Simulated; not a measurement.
## The substitutional impurity Rb_Zn in ZnO (P6_3mc) at charge −1

Aim: the structure, spin and electronic states of Rb_Zn in ZnO (P6_3mc) with charge −1. The model is a cell of 72 host atoms with 1 Zn taken out and 1 Rb put in.

Main program and level: unnamed code; plane-wave PAW DFT, r2SCAN; relaxation and single points of a defect supercell at fixed charge in a uniform background.

## Step 1: Starting point

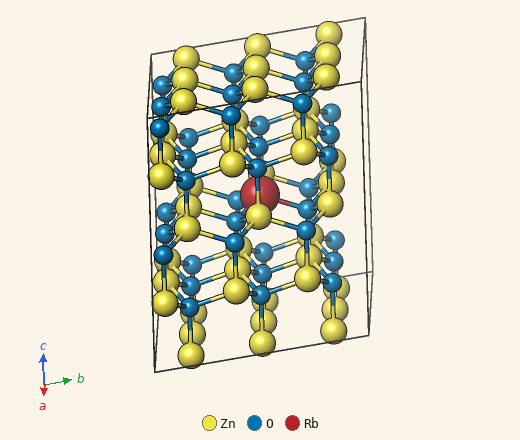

Start, viewed slightly off an axis; zinc yellow, oxygen blue, rubidium red. Some periodic images of atoms are drawn too.

The cell holds 72 atoms: 35 Zn, 36 O and 1 Rb. Its edges and angles: a = 9.705 Å, b = 9.705 Å, c = 10.424 Å, α = 90.0°, β = 90.0°, γ = 120.0°. It derives from ZnO (space group P6_3mc). Nearest the centre at fractional (0.444, 0.556, 0.500): Rb38 at 0.00 Å, O11 at 1.97 Å, O43 at 1.97 Å, O35 at 1.97 Å, O40 at 1.98 Å, Zn41 at 3.21 Å, Zn9 at 3.21 Å, Zn13 at 3.21 Å. The cell carries charge −1.

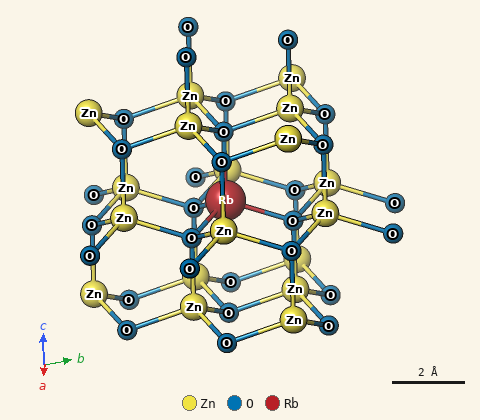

The atoms within 5 Å of the centre.

Known beforehand: the electronic dielectric constant, (5.30, 5.30, 5.34), and the static one, (10.07, 10.07, 10.93), from a response run on this crystal (DFPT, PBEsol) at that run's own cell.

The cell's shortest repeat is 9.7 Å.

## Step 2: Relaxing the atoms, r2SCAN

Random displacements of about 0.05 Å break the site symmetry at the start, so that the relaxation can reach a distorted minimum if there is one. Forces are taken at one point at (¼, ¼, ¼). The cell holds 1 electron more than the neutral one, with a uniform background that keeps it neutral on the whole.

Input file qm1.relax/input.yaml:

```yaml
crystal:
  lattice:
    - [9.70468648, 0.0, 0.0]
    - [-4.85234324, 8.40450503, 0.0]
    - [0.0, 0.0, 10.424417]
  atoms:
    - { symbol: Zn, position: [0.22222222, 0.11111111, 0.25020876] }
    - { symbol: Zn, position: [0.11111111, 0.22222222, 0.00020876] }
    - { symbol: O, position: [0.22222222, 0.11111111, 0.43994624] }
    - { symbol: O, position: [0.11111111, 0.22222222, 0.18994624] }
    - { symbol: Zn, position: [0.22222222, 0.11111111, 0.75020876] }
    - { symbol: Zn, position: [0.11111111, 0.22222222, 0.50020876] }
    - { symbol: O, position: [0.22222222, 0.11111111, 0.93994624] }
    - { symbol: O, position: [0.11111111, 0.22222222, 0.68994624] }
    - { symbol: Zn, position: [0.22222222, 0.44444444, 0.25020876] }
    - { symbol: Zn, position: [0.11111111, 0.55555556, 0.00020876] }
    - { symbol: O, position: [0.22222222, 0.44444444, 0.43994624] }
    - { symbol: O, position: [0.11111111, 0.55555556, 0.18994624] }
    - { symbol: Zn, position: [0.22222222, 0.44444444, 0.75020876] }
    - { symbol: Zn, position: [0.11111111, 0.55555556, 0.50020876] }
    - { symbol: O, position: [0.22222222, 0.44444444, 0.93994624] }
    - { symbol: O, position: [0.11111111, 0.55555556, 0.68994624] }
    - { symbol: Zn, position: [0.22222222, 0.77777778, 0.25020876] }
    - { symbol: Zn, position: [0.11111111, 0.88888889, 0.00020876] }
    - { symbol: O, position: [0.22222222, 0.77777778, 0.43994624] }
    - { symbol: O, position: [0.11111111, 0.88888889, 0.18994624] }
    - { symbol: Zn, position: [0.22222222, 0.77777778, 0.75020876] }
    - { symbol: Zn, position: [0.11111111, 0.88888889, 0.50020876] }
    - { symbol: O, position: [0.22222222, 0.77777778, 0.93994624] }
    - { symbol: O, position: [0.11111111, 0.88888889, 0.68994624] }
    - { symbol: Zn, position: [0.55555556, 0.11111111, 0.25020876] }
    - { symbol: Zn, position: [0.44444444, 0.22222222, 0.00020876] }
    - { symbol: O, position: [0.55555556, 0.11111111, 0.43994624] }
    - { symbol: O, position: [0.44444444, 0.22222222, 0.18994624] }
    - { symbol: Zn, position: [0.55555556, 0.11111111, 0.75020876] }
    - { symbol: Zn, position: [0.44444444, 0.22222222, 0.50020876] }
    - { symbol: O, position: [0.55555556, 0.11111111, 0.93994624] }
    - { symbol: O, position: [0.44444444, 0.22222222, 0.68994624] }
    - { symbol: Zn, position: [0.55555556, 0.44444444, 0.25020876] }
    - { symbol: Zn, position: [0.44444444, 0.55555556, 0.00020876] }
    - { symbol: O, position: [0.55555556, 0.44444444, 0.43994624] }
    - { symbol: O, position: [0.44444444, 0.55555556, 0.18994624] }
    - { symbol: Zn, position: [0.55555556, 0.44444444, 0.75020876] }
    - { symbol: Rb, position: [0.44444444, 0.55555556, 0.50020876] }
    - { symbol: O, position: [0.55555556, 0.44444444, 0.93994624] }
    - { symbol: O, position: [0.44444444, 0.55555556, 0.68994624] }
    - { symbol: Zn, position: [0.55555556, 0.77777778, 0.25020876] }
    - { symbol: Zn, position: [0.44444444, 0.88888889, 0.00020876] }
    - { symbol: O, position: [0.55555556, 0.77777778, 0.43994624] }
    - { symbol: O, position: [0.44444444, 0.88888889, 0.18994624] }
    - { symbol: Zn, position: [0.55555556, 0.77777778, 0.75020876] }
    - { symbol: Zn, position: [0.44444444, 0.88888889, 0.50020876] }
    - { symbol: O, position: [0.55555556, 0.77777778, 0.93994624] }
    - { symbol: O, position: [0.44444444, 0.88888889, 0.68994624] }
    - { symbol: Zn, position: [0.88888889, 0.11111111, 0.25020876] }
    - { symbol: Zn, position: [0.77777778, 0.22222222, 0.00020876] }
    - { symbol: O, position: [0.88888889, 0.11111111, 0.43994624] }
    - { symbol: O, position: [0.77777778, 0.22222222, 0.18994624] }
    - { symbol: Zn, position: [0.88888889, 0.11111111, 0.75020876] }
    - { symbol: Zn, position: [0.77777778, 0.22222222, 0.50020876] }
    - { symbol: O, position: [0.88888889, 0.11111111, 0.93994624] }
    - { symbol: O, position: [0.77777778, 0.22222222, 0.68994624] }
    - { symbol: Zn, position: [0.88888889, 0.44444444, 0.25020876] }
    - { symbol: Zn, position: [0.77777778, 0.55555556, 0.00020876] }
    - { symbol: O, position: [0.88888889, 0.44444444, 0.43994624] }
    - { symbol: O, position: [0.77777778, 0.55555556, 0.18994624] }
    - { symbol: Zn, position: [0.88888889, 0.44444444, 0.75020876] }
    - { symbol: Zn, position: [0.77777778, 0.55555556, 0.50020876] }
    - { symbol: O, position: [0.88888889, 0.44444444, 0.93994624] }
    - { symbol: O, position: [0.77777778, 0.55555556, 0.68994624] }
    - { symbol: Zn, position: [0.88888889, 0.77777778, 0.25020876] }
    - { symbol: Zn, position: [0.77777778, 0.88888889, 0.00020876] }
    - { symbol: O, position: [0.88888889, 0.77777778, 0.43994624] }
    - { symbol: O, position: [0.77777778, 0.88888889, 0.18994624] }
    - { symbol: Zn, position: [0.88888889, 0.77777778, 0.75020876] }
    - { symbol: Zn, position: [0.77777778, 0.88888889, 0.50020876] }
    - { symbol: O, position: [0.88888889, 0.77777778, 0.93994624] }
    - { symbol: O, position: [0.77777778, 0.88888889, 0.68994624] }
  host:
    repeats: [3, 3, 2]
    atoms:
      - { symbol: Zn, position: [0.66666667, 0.33333333, 0.50041752] }
      - { symbol: Zn, position: [0.33333333, 0.66666667, 0.00041752] }
      - { symbol: O, position: [0.66666667, 0.33333333, 0.87989248] }
      - { symbol: O, position: [0.33333333, 0.66666667, 0.37989248] }
total_charge: -1
basis:
  ecutwfc: 500
  xc_grid: 2
hamiltonian:
  xc: r2scan
  pseudopotentials: { kind: paw, paw: { folder: soft_1 } }
kpoints:
  mp_grid: { grid: [1, 1, 1], shift: [0.25, 0.25, 0.25] }
scf:
  occupations: { method: fixed }
  max_iter: 100
output:
  forces: true
  charged_corrections:
    epsilon: [5.3, 5.3, 5.34]
    static_epsilon: [10.07, 10.07, 10.93]
    defect_position: [0.444444, 0.555556, 0.500209]
relax:
  f_tol: 0.02
  max_steps: 80
  random_displacement: { amplitude: 0.05, seed: 2765 }
checkpoint:
  write: "../qm1.relax.run"
  compress: false
  write_wavefunctions: true
  write_every: 100000
```

Command:

```
$ dft run input.yaml --threads 4 --pin off --max-ram 15073MiB --backend cpu --events-out ev --progress --plain --runs-dir out
```

Numbers of over 12 decimals in the logs are rounded to 6 here.

The program printed:

```text
[... repeated set-up lines and file paths are left out, and long positions are rounded to six places ...]
Engine: dft, aarch64-unknown-linux-gnu
Pseudopotentials: kind: paw
Pseudopotential: Zn, paw, valence charge 12, recommended cutoff 500 eV (meta_gga), soft_1/Zn.paw
Pseudopotential: O, paw, valence charge 6, recommended cutoff 500 eV (meta_gga), soft_1/O.paw
Pseudopotential: Rb, paw, valence charge 9, recommended cutoff 500 eV (meta_gga), soft_1/Rb.paw
Functional definition: r2SCAN
  parameter k0 = 0.174
  parameter k1 = 0.065
  parameter a1 = 4.9479
  exchange = r2scan_x(k0 = k0, k1 = k1, a1 = a1)
  correlation = r2scan_c
Crystal: 72 atoms, lattice volume = 850.248 Å³
Basis set: ecut = 500 eV, 21561 PW (Γ), exchange–correlation on 144×144×160 points (8 copies of the dense FFT grid, shifted against one another)
Bands: 395, of which v1, the nominal top of the filled ones, is band 323 counted from 1 (322 counted from 0)
Symmetry: 1 space group operations
k-points: 1
Non-local potential: Zn, projectors of the file, l = 0: 2, l = 1: 2, l = 2: 3, l = 3: 1
Non-local potential: O, projectors of the file, l = 0: 2, l = 1: 2, l = 2: 1
Non-local potential: Rb, projectors of the file, l = 0: 3, l = 1: 2, l = 2: 2
PAW form: soft (Blöchl's): semilocal exchange-correlation on the pseudo side does not see the compensation charge
PAW frozen core: Zn, regenerated for the run's functional (the file was generated under x = pbe(κ = 0.804, μ = 0.219515), c = pbe(β = 0.066725))
PAW frozen core: O, regenerated for the run's functional (the file was generated under x = pbe(κ = 0.804, μ = 0.219515), c = pbe(β = 0.066725))
PAW frozen core: Rb, regenerated for the run's functional (the file was generated under x = pbe(κ = 0.804, μ = 0.219515), c = pbe(β = 0.066725))
PAW one-centre angular grid: Zn, 590 points (default); XC on 160 Gauss nodes
PAW one-centre angular grid: O, 302 points (default); XC on 160 Gauss nodes
PAW one-centre angular grid: Rb, 302 points (default); XC on 160 Gauss nodes
Initial density: superposition of atomic densities (chi_scale 0.1, normalization cell, long waves kept (reshape's long-wave potential 0.10 eV rms))
Initial wavefunctions: pseudopotential atomic-orbital guess
Functional: x = r2scan, c = r2scan; τ floored in thin density (d = 2e-4 eV/Å³)
SCF iter   1: F=—  HF=-140169.176129 eV  |F-HF|=—  |Δ(HF+E_count)|=         —  Δρ=1.17e-1  dr2=7.22e1  dr2_τ=2.13e0  ethr=3.10e-3  ⟨swp⟩=4.0  Hψ=1441  notcnv=0  defer=69
preconditioner: auto → Resta (q_TF=auto, 2.606 Å⁻¹)  ε∞=5.8  [insulator: Δε(μ)=3.088 eV  Ē_g=14.813 eV  n_scr=242 (ndim 8)  ℏωp=32.4 eV  f_vac=0.000  ε∞_Penn≈5.8]
SCF iter   2: F=—  HF=-140152.999493 eV  |F-HF|=—  |Δ(HF+E_count)|=    1.62e1  Δρ=3.10e-2  dr2=1.01e1  dr2_τ=3.87e-1  ethr=3.10e-3  ⟨swp⟩=3.0  Hψ=762  notcnv=0  defer=69
SCF iter   3: F=—  HF=-140151.726304 eV  |F-HF|=—  |Δ(HF+E_count)|=    1.27e0  Δρ=2.14e-2  dr2=4.10e0  dr2_τ=8.27e-2  ethr=1.56e-3  ⟨swp⟩=3.0  Hψ=760  notcnv=0  defer=69
SCF iter   4: F=—  HF=-140151.294629 eV  |F-HF|=—  |Δ(HF+E_count)|=   4.32e-1  Δρ=8.59e-3  dr2=4.12e-1  dr2_τ=1.38e-2  ethr=6.34e-4  ⟨swp⟩=2.0  Hψ=757  notcnv=0  defer=69
SCF iter   5: F=—  HF=-140151.443023 eV  |F-HF|=—  |Δ(HF+E_count)|=   1.48e-1  Δρ=5.18e-3  dr2=1.80e-1  dr2_τ=2.07e-2  ethr=6.38e-5  ⟨swp⟩=3.0  Hψ=656  notcnv=0  defer=70
SCF iter   6: F=—  HF=-140151.397643 eV  |F-HF|=—  |Δ(HF+E_count)|=   4.54e-2  Δρ=1.41e-3  dr2=1.39e-2  dr2_τ=3.33e-4  ethr=2.79e-5  ⟨swp⟩=2.0  Hψ=730  notcnv=0  defer=70
SCF iter   7: F=—  HF=-140151.402851 eV  |F-HF|=—  |Δ(HF+E_count)|=   5.21e-3  Δρ=9.43e-4  dr2=7.51e-3  dr2_τ=4.44e-4  ethr=2.15e-6  ⟨swp⟩=2.0  Hψ=654  notcnv=0  defer=70
SCF iter   8: F=—  HF=-140151.402102 eV  |F-HF|=—  |Δ(HF+E_count)|=   7.49e-4  Δρ=2.42e-4  dr2=4.47e-4  dr2_τ=3.39e-5  ethr=1.16e-6  ⟨swp⟩=2.0  Hψ=654  notcnv=0  defer=70
SCF iter   9: F=—  HF=-140151.402105 eV  |F-HF|=—  |Δ(HF+E_count)|=   2.94e-6  Δρ=1.05e-4  dr2=6.05e-5  dr2_τ=2.05e-6  ethr=6.91e-8  ⟨swp⟩=2.0  Hψ=652  notcnv=0  defer=70
SCF iter  10: F=—  HF=-140151.402118 eV  |F-HF|=—  |Δ(HF+E_count)|=   1.25e-5  Δρ=7.28e-5  dr2=2.43e-5  dr2_τ=7.55e-7  ethr=9.36e-9  ⟨swp⟩=2.0  Hψ=652  notcnv=0  defer=70
SCF iter  11: F=-140151.402105 eV  HF=-140151.402106 eV  |F-HF|=8.36e-7  |Δ(HF+E_count)|=   1.15e-5  Δρ=1.91e-5  dr2=2.32e-6  dr2_τ=9.27e-8  ethr=1.55e-9  ⟨swp⟩=4.0  Hψ=1317  notcnv=0
SCF 1 converged in 11 iterations: F = -140151.402105 eV  dr2 = 2.32e-6
  greatest PAW one-centre occupation: 0.987 electrons in one spin orbital (limit 2), on the Zn atom at site 57 (counted from 0), in its partial waves of l = 2
relax step   1: F+E_penalty+E_count = -140151.40210532 eV  Δ(F+E_penalty+E_count) = +0.000e0 eV  max|allowed force component| = 9.379e0 eV/Å  Δτ_max = 0.0000 Å  (11 SCF iters, dr2 threshold 1.00e-5 eV, accepted)
[... the SCF cycles and remarks between the steps are left out from here to the last step ...]
relax step   2: F+E_penalty+E_count = -140156.74977662 eV  Δ(F+E_penalty+E_count) = -5.348e0 eV  max|allowed force component| = 4.239e0 eV/Å  Δτ_max = 0.1949 Å  (6 SCF iters, dr2 threshold 1.00e-4 eV, accepted)
relax step   3: F+E_penalty+E_count = -140159.09903198 eV  Δ(F+E_penalty+E_count) = -2.349e0 eV  max|allowed force component| = 1.255e0 eV/Å  Δτ_max = 0.1949 Å  (7 SCF iters, dr2 threshold 1.00e-4 eV, accepted)
relax step   4: F+E_penalty+E_count = -140159.56818240 eV  Δ(F+E_penalty+E_count) = -4.692e-1 eV  max|allowed force component| = 2.660e-1 eV/Å  Δτ_max = 0.1549 Å  (7 SCF iters, dr2 threshold 1.00e-4 eV, accepted)
relax step   5: F+E_penalty+E_count = -140159.64091236 eV  Δ(F+E_penalty+E_count) = -7.273e-2 eV  max|allowed force component| = 5.280e-1 eV/Å  Δτ_max = 0.1541 Å  (8 SCF iters, dr2 threshold 4.42e-6 eV, accepted)
relax step   6: F+E_penalty+E_count = -140159.66950951 eV  Δ(F+E_penalty+E_count) = -2.860e-2 eV  max|allowed force component| = 1.490e-1 eV/Å  Δτ_max = 0.0722 Å  (7 SCF iters, dr2 threshold 1.74e-5 eV, accepted)
relax step   7: F+E_penalty+E_count = -140159.67384031 eV  Δ(F+E_penalty+E_count) = -4.331e-3 eV  max|allowed force component| = 1.683e-2 eV/Å  Δτ_max = 0.0183 Å  (6 SCF iters, dr2 threshold 1.77e-6 eV, accepted)
iter 1 solved again at ethr=1.76e-10 eV; its pass at ethr=3.10e-3 eV (dr2=1.13e-6 eV) is discarded
SCF iter   1: F=—  HF=-140159.673842 eV  |F-HF|=—  |Δ(HF+E_count)|=         —  Δρ=1.28e-5  dr2=1.13e-6  dr2_τ=5.37e-8  ethr=1.76e-10  ⟨swp⟩=1.0  Hψ=999  notcnv=0  defer=66
SCF iter   2: F=—  HF=-140159.673841 eV  |F-HF|=—  |Δ(HF+E_count)|=   3.32e-7  Δρ=5.09e-6  dr2=2.98e-7  dr2_τ=1.16e-8  ethr=1.76e-10  ⟨swp⟩=2.0  Hψ=620  notcnv=0  defer=66
SCF iter   3: F=—  HF=-140159.673841 eV  |F-HF|=—  |Δ(HF+E_count)|=   2.21e-8  Δρ=3.01e-6  dr2=1.59e-7  dr2_τ=2.34e-9  ethr=1.55e-11  ⟨swp⟩=4.0  Hψ=1145  notcnv=0
SCF iter   4: F=-140159.673841 eV  HF=-140159.673841 eV  |F-HF|=2.99e-8  |Δ(HF+E_count)|=   2.76e-9  Δρ=2.05e-6  dr2=4.39e-8  dr2_τ=2.44e-9  ethr=1.55e-11  ⟨swp⟩=4.0  Hψ=1331  notcnv=0
SCF 8 converged in 4 iterations: F = -140159.673841 eV  dr2 = 4.39e-8
relax step   8: F+E_penalty+E_count = -140159.67384120 eV  Δ(F+E_penalty+E_count) = -8.968e-7 eV  max|allowed force component| = 1.676e-2 eV/Å  Δτ_max = 0.0000 Å  (4 SCF iters, accepted)
NSCF: frozen V_eff on 1 k-points
the band table was solved once a step of the walk had ended and its energy, with any forces and stress, was formed, with the checks that follow a solve (1549 applications of the Hamiltonian). They found nothing against the state; [...]
iter 1 solved again at ethr=6.78e-12 eV; its pass at ethr=3.10e-3 eV (dr2=4.38e-8 eV) is discarded
SCF iter   1: F=—  HF=-140159.673841 eV  |F-HF|=—  |Δ(HF+E_count)|=         —  Δρ=2.05e-6  dr2=4.38e-8  dr2_τ=2.44e-9  ethr=6.78e-12  ⟨swp⟩=2.0  Hψ=1403  notcnv=0
SCF iter   2: F=-140159.673841 eV  HF=-140159.673841 eV  |F-HF|=4.48e-9  |Δ(HF+E_count)|=   6.17e-9  Δρ=7.77e-7  dr2=1.22e-8  dr2_τ=6.30e-10  ethr=6.78e-12  ⟨swp⟩=3.0  Hψ=1013  notcnv=0
SCF 9 converged in 2 iterations: F = -140159.673841 eV  dr2 = 1.22e-8
NSCF: frozen V_eff on 1 k-points
the band table was solved once a step of the walk had ended and its energy, with any forces and stress, was formed, with the checks that follow a solve (1129 applications of the Hamiltonian). They found nothing against the state; [...]
SCF converged after 2 iterations
Free energy (F): -140159.673841 eV
Harris-Foulkes:  -140159.673841 eV  (|F-HF|=4.48e-9)
Internal energy: -140159.673841 eV  (E = F + TS)
E sigma→0 (E₀):  -140159.673841 eV
Fermi energy:    7.122682 eV
--- Per-component energies (eV) ---
  E_band       = 878.932114
  E_kinetic    = 11411.920545
  E_local      = -79285.564219  (includes V_loc(G=0)·N_el)
  E_nonlocal   = 31179.266746
  E_hartree    = 29960.779143
  E_xc         = -5111.092715
  E_vxc        = -5601.804438  (∫ρ·V_xc dr)
  E_paw        = -75732.346784  (= ΣΔE_a)
  E_vpaw       = -17075.738504  (= ΣTr[D̂ρ^β])
  E_aug_tail   = 0.011674  (compensation charges beyond the density's cutoff)
  E_vtau       = 329.280784  (kinetic-family band-sum trace: ∫τ·v_τ [+ j·A + Jᵃ·Aᵃ] dr)
  E_ewald      = -52574.959832
  E_core_change = -7.688399  (= ΣΔE_core)
  E_smearing   = -0.000000  (= −TS)
  E_closure    = -0.000000  (closes the sum)
  E_deformation_potential = -14.420444  (in the stress; not in F)
  Σ components = -140159.673841   (vs F -140159.673841, Δ=0.00e0)
--- Forces (eV/Å), atoms counted from 1 ---
  atom   1  Zn    -0.00081132     0.00123557     0.01246032
  atom   2  Zn     0.00297207     0.00505792    -0.00536422
  [... 6 atoms left out ...]
  atom   9  Zn    -0.00387961    -0.00248165    -0.00272128
  [... 1 atom left out ...]
  atom  11  O      0.01128930     0.00604465     0.00032688
  [... 1 atom left out ...]
  atom  13  Zn     0.00720971     0.00610263    -0.00214746
  [... 19 atoms left out ...]
  atom  33  Zn     0.01404273    -0.00821538    -0.00264514
  [... 1 atom left out ...]
  atom  35  O     -0.01673464     0.00997330     0.00048643
  [... 2 atoms left out ...]
  atom  38  Rb    -0.00289912     0.00204581    -0.00164073
  [... 1 atom left out ...]
  atom  40  O      0.00186298    -0.00049332    -0.01122970
  atom  41  Zn    -0.00321856     0.00253964    -0.00245264
  [... 1 atom left out ...]
  atom  43  O      0.00262866    -0.01327884    -0.00072767
  [... 1 atom left out ...]
  atom  45  Zn    -0.00143121    -0.01285372     0.00290538
  [... 27 atoms left out ...]
  max |Σ_I F_I| component: 4.43e-3 eV/Å
--- Charged-cell corrections in eV (Makov–Payne, q = -1.000 e, ε = [10.070, 10.070, 10.930]) ---
  F (periodic)     = -140159.673841  (uncorrected; the corrections below are reported, never added to it)
  E_corr1          = +0.209311  (monopole, q²α_M/2ε̄L, of the cell on which ε is isotropic)
  F Makov-Payne    = -140159.464530  (F + E_corr1; no measured alignment; for a localised charge, not one spread in a band: unchecked)
  no potential alignment in this run, which stands beside a crystal: run the host's input off dft write-host-input, and read the two finished runs by dft place-levels (neither reads a slab, a wire or a sheet, whose cell leaves a vacuum)
--- Band table (eV) ---
  k-point 0: bands = ["-18.2307", "-12.0489", "-11.9377", "-11.8758", [... 387 left out ...] "17.7353", "17.8184", "17.8838", "18.0160"]
--- Relaxed structure (8 steps of the walk, 8 accepted, 0 SCFs on fresh bases) ---
  F+E_penalty+E_count = -140159.67384120 eV   max|allowed force component| = 1.676e-2 eV/Å
  atoms:
    - { symbol: Zn, position: [0.222451, 0.111025, 0.251361] }
    - { symbol: Zn, position: [0.106798, 0.215790, 0.000703] }
    [... 6 atoms left out ...]
    - { symbol: Zn, position: [0.221063, 0.443815, 0.238143] }
    [... 1 atom left out ...]
    - { symbol: O, position: [0.176813, 0.422168, 0.417947] }
    [... 1 atom left out ...]
    - { symbol: Zn, position: [0.213608, 0.440132, 0.764285] }
    [... 19 atoms left out ...]
    - { symbol: Zn, position: [0.556379, 0.443671, 0.238039] }
    [... 1 atom left out ...]
    - { symbol: O, position: [0.577689, 0.422264, 0.418183] }
    [... 2 atoms left out ...]
    - { symbol: Rb, position: [0.444319, 0.555623, 0.521504] }
    [... 1 atom left out ...]
    - { symbol: O, position: [0.444573, 0.555535, 0.765716] }
    - { symbol: Zn, position: [0.556359, 0.779060, 0.238180] }
    [... 1 atom left out ...]
    - { symbol: O, position: [0.577817, 0.823223, 0.418010] }
    [... 1 atom left out ...]
    - { symbol: Zn, position: [0.559969, 0.786495, 0.764210] }
    [... 27 atoms left out ...]
```

Elapsed: 4.9 min, on 4 threads of Arm Neoverse V1, shared host; peak memory 2.8 GiB.

(Continued in part 2 of 2.)

[Logs are printed without paths, hosts, clocks, repeated set-up lines and the standing remarks that a program may print on its own settings, such as how far it seeks lower states.]

[Hosts, paths, dates, database ids (printed as entryN), source tags and the programs' standing remarks are cut or masked in the printed files.]

[A defect's name tells the site on which it was built; relaxed atoms can leave that site.]

[For some hosts the program warned that the k-mesh of the response run may be too coarse for force constants and the static dielectric constant; such warnings are not shown here.]
